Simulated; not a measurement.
# TiAl: a line through an energy map

Aim: follow the energy of TiAl (P-6m2, No. 187; 2 atoms in the cell) along one coordinate, lattice constant a (and b), with the other held at lattice constant c = 4.927 Å.

Method: DFT PBE, scalar-relativistic, plane waves, PAW.

40 further runs of the same task are left out: 40 set aside as unsound or not needed.

## Step 1: The system as given

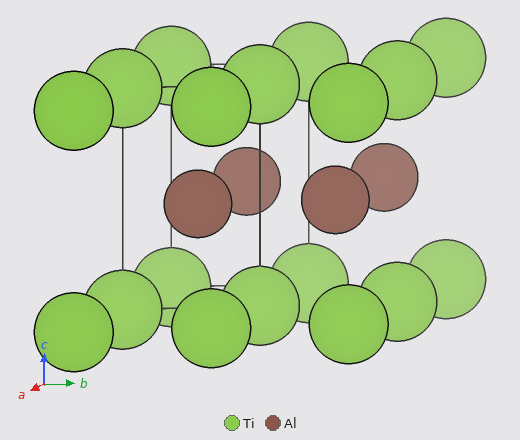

Start, viewed slightly off an axis; titanium green, aluminium brown. 2×2×1 cells are drawn. Atoms on the faces are drawn again on the opposite ones.

As a file:

```
CELL_PARAMETERS angstrom
2.88097 0.00000 0.00000
-1.44048 2.49499 0.00000
0.00000 0.00000 4.64841
ATOMIC_POSITIONS crystal
Ti 0.00000 0.00000 0.00000
Al 0.33333 0.66667 0.50000
```

It goes back to an entry of the Materials Project, which need not be the stable form.

This cell was relaxed beforehand with the same method: volume 16.71 Å³/atom, gap on the mesh none (metal).

## Step 2: The scan

The energy is mapped over the lattice constants a and c of the conventional cell.

First coordinate, lattice constant a (and b): 9 values from 2.737 to 3.025 Å. Second coordinate, lattice constant c: 9 values from 4.091 to 5.206 Å.

Nothing else is relaxed (symmetry fixes all fractional coordinates). Energies count from the relaxed crystal. Points are written as (first, second).

## Step 3: Grid point (2.737 Å, 4.927 Å)

The input, input.yaml:

```yaml
crystal:
  lattice:
    - [2.7369, 0.0, 0.0]
    - [-1.36845, 2.3702249276, 0.0]
    - [0.0, 0.0, 4.9273]
  atoms:
    - { symbol: Ti, position: [0.0, 0.0, 0.0] }
    - { symbol: Al, position: [0.3333333333, 0.6666666667, 0.5] }
basis:
  ecutwfc: 520.0
kpoints:
  mp_grid: { grid: [18, 18, 10] }
hamiltonian:
  xc: pbe
  pseudopotentials: { kind: paw, paw: { folder: soft_1 } }
scf:
  occupations: { method: gaussian, width: 0.15 }
output:
  forces: true
  stress: true
  eigenvalues: true
```

Launch:

```
$ dft run input.yaml --threads 1 --pin off --max-ram 2048MiB --backend cpu --events-out ev --progress --plain --runs-dir out
```

Output, cut to the lines that bear on the results:

```text
Warning: RAYON_NUM_THREADS=1 ignored (pool sized by the plan → 1); use --threads N
[...]
Pseudopotentials: kind: paw
Pseudopotential: Ti, paw, valence charge 12, recommended cutoff 420 eV (normal), <dir>
Pseudopotential: Al, paw, valence charge 3, recommended cutoff 420 eV (normal), <dir>
Functional definition: PBE
[...]
Crystal: 2 atoms, lattice volume = 31.964 Å³
Basis set: ecut = 520 eV, 859 PW (Γ), exchange–correlation on 48×48×80 points (8 copies of the dense FFT grid, shifted against one another)
Bands: 12, of which v1, the nominal top of the filled ones, is band 8 counted from 1 (7 counted from 0)
Symmetry: 12 space group operations
Space group: P-6m2 (ITA 187), of the structure as read, at distance tolerance 3.2e-5 Å
k-points: 222 of 3240 (time reversal used)
[...]
SCF iter   1: F=—  HF=-3037.869393 eV  |F-HF|=—  |Δ(HF+E_count)|=         —  Δρ=4.00e-2  dr2=1.10e0  ethr=3.10e-3  ⟨swp⟩=4.9  Hψ=13387  notcnv=0
[...]
SCF iter   7: F=-3037.539358 eV  HF=-3037.539358 eV  |F-HF|=1.10e-9  |Δ(HF+E_count)|=   9.47e-8  Δρ=4.87e-6  dr2=3.61e-9  ethr=6.67e-10  ⟨swp⟩=5.5  Hψ=12336  notcnv=0
[...]
SCF converged after 7 iterations
Free energy (F): -3037.539358 eV
[...]
E sigma→0 (E₀):  -3037.529041 eV
Entropy (-TS):   -0.020634 eV (-10.317 meV/atom)
Fermi energy:    11.089968 eV
[...]
--- Forces (eV/Å), atoms counted from 1 ---
  atom   1  Ti     0.00000000    -0.00000000     0.00000000
  atom   2  Al    -0.00000000     0.00000000     0.00000000
[...]
--- Stress (GPa, compression-positive) ---
       11.368582       0.000000      -0.000000
        0.000000      11.368582      -0.000000
       -0.000000      -0.000000      -8.179834
  P = ⅓ Tr σ = 4.8524 GPa (48.524 kbar)
--- Band table (eV; the first three rows and the last of 222) ---
  k-point 0: bands = ["-45.3800", "-21.7320", "-21.1255", "-21.1255", "1.6662", "8.2782", "8.4096", "12.3960", "12.3960", "13.9342", "14.2243", "14.2243"]
[...]
```

Run time: 3.1 s. Hardware: 1 thread of AMD EPYC 9R45 (Zen 5), shared host; peak memory 0.46 GiB.

That is 76 meV/atom from the zero.

## Step 4: Grid point (2.773 Å, 4.927 Å)

Edit input.yaml of step 3 so:

```diff
@@ -2,4 +2,4 @@
   lattice:
-    - [2.7369, 0.0, 0.0]
-    - [-1.36845, 2.3702249276, 0.0]
+    - [2.7729, 0.0, 0.0]
+    - [-1.38645, 2.4014018422, 0.0]
     - [0.0, 0.0, 4.9273]
```

Launch:

```
$ dft run input.yaml --threads 1 --pin off --max-ram 2048MiB --backend cpu --events-out ev --progress --plain --runs-dir out
```

Output, cut to the lines that bear on the results:

```text
Warning: RAYON_NUM_THREADS=1 ignored (pool sized by the plan → 1); use --threads N
[...]
Pseudopotentials: kind: paw
Pseudopotential: Ti, paw, valence charge 12, recommended cutoff 420 eV (normal), <dir>
Pseudopotential: Al, paw, valence charge 3, recommended cutoff 420 eV (normal), <dir>
Functional definition: PBE
[...]
Crystal: 2 atoms, lattice volume = 32.810 Å³
Basis set: ecut = 520 eV, 871 PW (Γ), exchange–correlation on 48×48×80 points (8 copies of the dense FFT grid, shifted against one another)
Bands: 12, of which v1, the nominal top of the filled ones, is band 8 counted from 1 (7 counted from 0)
Symmetry: 12 space group operations
Space group: P-6m2 (ITA 187), of the structure as read, at distance tolerance 3.2e-5 Å
k-points: 222 of 3240 (time reversal used)
[...]
SCF iter   1: F=—  HF=-3037.907769 eV  |F-HF|=—  |Δ(HF+E_count)|=         —  Δρ=3.96e-2  dr2=1.04e0  ethr=3.10e-3  ⟨swp⟩=4.8  Hψ=13372  notcnv=0
[...]
SCF iter   7: F=-3037.587807 eV  HF=-3037.587807 eV  |F-HF|=2.89e-9  |Δ(HF+E_count)|=   5.03e-9  Δρ=5.06e-6  dr2=5.88e-9  ethr=6.67e-10  ⟨swp⟩=5.5  Hψ=12352  notcnv=0
[...]
SCF converged after 7 iterations
Free energy (F): -3037.587807 eV
[...]
E sigma→0 (E₀):  -3037.577004 eV
Entropy (-TS):   -0.021606 eV (-10.803 meV/atom)
Fermi energy:    10.716429 eV
[...]
--- Forces (eV/Å), atoms counted from 1 ---
  atom   1  Ti     0.00000000     0.00000000     0.00000000
  atom   2  Al     0.00000000    -0.00000000     0.00000000
[...]
--- Stress (GPa, compression-positive) ---
        7.071786       0.000000       0.000000
        0.000000       7.071786       0.000000
        0.000000       0.000000      -9.019153
  P = ⅓ Tr σ = 1.7081 GPa (17.081 kbar)
--- Band table (eV; the first three rows and the last of 222) ---
  k-point 0: bands = ["-45.7851", "-22.1312", "-21.5821", "-21.5821", "1.4754", "7.9969", "8.1797", "12.0077", "12.0077", "13.6378", "13.7376", "13.7376"]
[...]
```

Run time: 3.1 s. Hardware: 1 thread of AMD EPYC 9R45 (Zen 5), shared host; peak memory 0.49 GiB.

On the map this point reads 51 meV/atom.

## Step 5: Point (2.809 Å, 4.927 Å)

Edit input.yaml of step 4 so:

```diff
@@ -2,4 +2,4 @@
   lattice:
-    - [2.7729, 0.0, 0.0]
-    - [-1.38645, 2.4014018422, 0.0]
+    - [2.8089, 0.0, 0.0]
+    - [-1.40445, 2.4325787567, 0.0]
     - [0.0, 0.0, 4.9273]
```

Launch:

```
$ dft run input.yaml --threads 1 --pin off --max-ram 2048MiB --backend cpu --events-out ev --progress --plain --runs-dir out
```

Output, cut to the lines that bear on the results:

```text
[...]
SCF converged after 7 iterations
Free energy (F): -3037.615271 eV
[...]
E sigma→0 (E₀):  -3037.603902 eV
Entropy (-TS):   -0.022738 eV (-11.369 meV/atom)
Fermi energy:    10.358570 eV
[...]
--- Forces (eV/Å), atoms counted from 1 ---
  atom   1  Ti     0.00000000     0.00000000     0.00000000
  atom   2  Al     0.00000000    -0.00000000     0.00000000
[...]
--- Stress (GPa, compression-positive) ---
        3.280608       0.000000       0.000000
       -0.000000       3.280608       0.000000
        0.000000       0.000000      -9.822245
  P = ⅓ Tr σ = -1.0870 GPa (-10.870 kbar)
--- Band table (eV; the first three rows and the last of 222) ---
  k-point 0: bands = ["-46.1807", "-22.5203", "-22.0230", "-22.0230", "1.2922", "7.7303", "7.9593", "11.6302", "11.6302", "13.2679", "13.2679", "13.3450"]
[...]
```

It took 3.2 s on 1 thread of AMD EPYC 9R45 (Zen 5), shared host; peak memory 0.49 GiB.

That is 38 meV/atom from the zero.

## Step 6: Grid point (2.845 Å, 4.927 Å)

Edit input.yaml of step 5 so:

```diff
@@ -2,4 +2,4 @@
   lattice:
-    - [2.8089, 0.0, 0.0]
-    - [-1.40445, 2.4325787567, 0.0]
+    - [2.845, 0.0, 0.0]
+    - [-1.4225, 2.4638422738, 0.0]
     - [0.0, 0.0, 4.9273]
```

Launch:

```
$ dft run input.yaml --threads 1 --pin off --max-ram 2048MiB --backend cpu --events-out ev --progress --plain --runs-dir out
```

Output, cut to the lines that bear on the results:

```text
[...]
SCF converged after 7 iterations
Free energy (F): -3037.623814 eV
[...]
E sigma→0 (E₀):  -3037.611768 eV
Entropy (-TS):   -0.024091 eV (-12.045 meV/atom)
Fermi energy:    10.015324 eV
[...]
--- Forces (eV/Å), atoms counted from 1 ---
  atom   1  Ti     0.00000000     0.00000000     0.00000000
  atom   2  Al     0.00000000    -0.00000000    -0.00000000
[...]
--- Stress (GPa, compression-positive) ---
       -0.056656       0.000000       0.000000
        0.000000      -0.056656      -0.000000
        0.000000      -0.000000     -10.599081
  P = ⅓ Tr σ = -3.5708 GPa (-35.708 kbar)
--- Band table (eV; the first three rows and the last of 222) ---
  k-point 0: bands = ["-46.5679", "-22.9005", "-22.4502", "-22.4502", "1.1156", "7.4767", "7.7471", "11.2623", "11.2623", "12.8131", "12.8131", "13.0549"]
[...]
```

Run time: 3.2 s. Hardware: 1 thread of AMD EPYC 9R45 (Zen 5), shared host; peak memory 0.5 GiB.

Energy on the map's scale: 33 meV/atom.

## Step 7: Grid point (2.881 Å, 4.927 Å)

Edit input.yaml of step 6 so:

```diff
@@ -2,4 +2,4 @@
   lattice:
-    - [2.845, 0.0, 0.0]
-    - [-1.4225, 2.4638422738, 0.0]
+    - [2.8809683428, 0.0, 0.0]
+    - [-1.4404841714, 2.4949917724, 0.0]
     - [0.0, 0.0, 4.9273]
```

Launch:

```
$ dft run input.yaml --threads 1 --pin off --max-ram 2048MiB --backend cpu --events-out ev --progress --plain --runs-dir out
```

Output, cut to the lines that bear on the results:

```text
Warning: RAYON_NUM_THREADS=1 ignored (pool sized by the plan → 1); use --threads N
[...]
Pseudopotentials: kind: paw
Pseudopotential: Ti, paw, valence charge 12, recommended cutoff 420 eV (normal), <dir>
Pseudopotential: Al, paw, valence charge 3, recommended cutoff 420 eV (normal), <dir>
Functional definition: PBE
[...]
Crystal: 2 atoms, lattice volume = 35.417 Å³
Basis set: ecut = 520 eV, 967 PW (Γ), exchange–correlation on 48×48×80 points (8 copies of the dense FFT grid, shifted against one another)
Bands: 12, of which v1, the nominal top of the filled ones, is band 8 counted from 1 (7 counted from 0)
Symmetry: 12 space group operations
Space group: P-6m2 (ITA 187), of the structure as read, at distance tolerance 3.3e-5 Å
k-points: 222 of 3240 (time reversal used)
[...]
SCF iter   1: F=—  HF=-3037.911357 eV  |F-HF|=—  |Δ(HF+E_count)|=         —  Δρ=3.92e-2  dr2=9.23e-1  ethr=3.10e-3  ⟨swp⟩=4.7  Hψ=13327  notcnv=0
[...]
SCF iter   7: F=-3037.615338 eV  HF=-3037.615338 eV  |F-HF|=5.97e-9  |Δ(HF+E_count)|=   3.15e-7  Δρ=4.72e-6  dr2=1.08e-8  ethr=6.67e-10  ⟨swp⟩=5.5  Hψ=11601  notcnv=0
[...]
SCF converged after 7 iterations
Free energy (F): -3037.615338 eV
[...]
E sigma→0 (E₀):  -3037.602493 eV
Entropy (-TS):   -0.025690 eV (-12.845 meV/atom)
Fermi energy:    9.688350 eV
[...]
--- Forces (eV/Å), atoms counted from 1 ---
  atom   1  Ti     0.00000000     0.00000000     0.00000000
  atom   2  Al    -0.00000000    -0.00000000     0.00000000
[...]
--- Stress (GPa, compression-positive) ---
       -2.960833      -0.000000      -0.000000
        0.000000      -2.960833      -0.000000
       -0.000000      -0.000000     -11.351217
  P = ⅓ Tr σ = -5.7576 GPa (-57.576 kbar)
--- Band table (eV; the first three rows and the last of 222) ---
  k-point 0: bands = ["-46.9442", "-23.2697", "-22.8613", "-22.8613", "0.9463", "7.2364", "7.5440", "10.9061", "10.9061", "12.3754", "12.3754", "12.7694"]
[...]
```

Run time: 3.2 s. Hardware: 1 thread of AMD EPYC 9R45 (Zen 5), shared host; peak memory 0.5 GiB.

Energy on the map's scale: 38 meV/atom.

## Step 8: The run at (2.917 Å, 4.927 Å)

Edit input.yaml of step 7 so:

```diff
@@ -2,4 +2,4 @@
   lattice:
-    - [2.8809683428, 0.0, 0.0]
-    - [-1.4404841714, 2.4949917724, 0.0]
+    - [2.917, 0.0, 0.0]
+    - [-1.4585, 2.5261961028, 0.0]
     - [0.0, 0.0, 4.9273]
```

Launch:

```
$ dft run input.yaml --threads 1 --pin off --max-ram 2048MiB --backend cpu --events-out ev --progress --plain --runs-dir out
```

Output, cut to the lines that bear on the results:

```text
[...]
SCF converged after 7 iterations
Free energy (F): -3037.591637 eV
[...]
E sigma→0 (E₀):  -3037.577926 eV
Entropy (-TS):   -0.027421 eV (-13.711 meV/atom)
Fermi energy:    9.374877 eV
[...]
--- Forces (eV/Å), atoms counted from 1 ---
  atom   1  Ti     0.00000000     0.00000000     0.00000000
  atom   2  Al     0.00000000    -0.00000000    -0.00000000
[...]
--- Stress (GPa, compression-positive) ---
       -5.494600       0.000000       0.000000
        0.000000      -5.494600      -0.000000
        0.000000      -0.000000     -12.079455
  P = ⅓ Tr σ = -7.6896 GPa (-76.896 kbar)
--- Band table (eV; the first three rows and the last of 222) ---
  k-point 0: bands = ["-47.3116", "-23.6301", "-23.2592", "-23.2592", "0.7829", "7.0073", "7.3484", "10.5596", "10.5596", "11.9518", "11.9518", "12.4873"]
[...]
```

It took 3.3 s on 1 thread of AMD EPYC 9R45 (Zen 5), shared host; peak memory 0.5 GiB.

That is 50 meV/atom from the zero.

(Continued in part 2 of 2.)
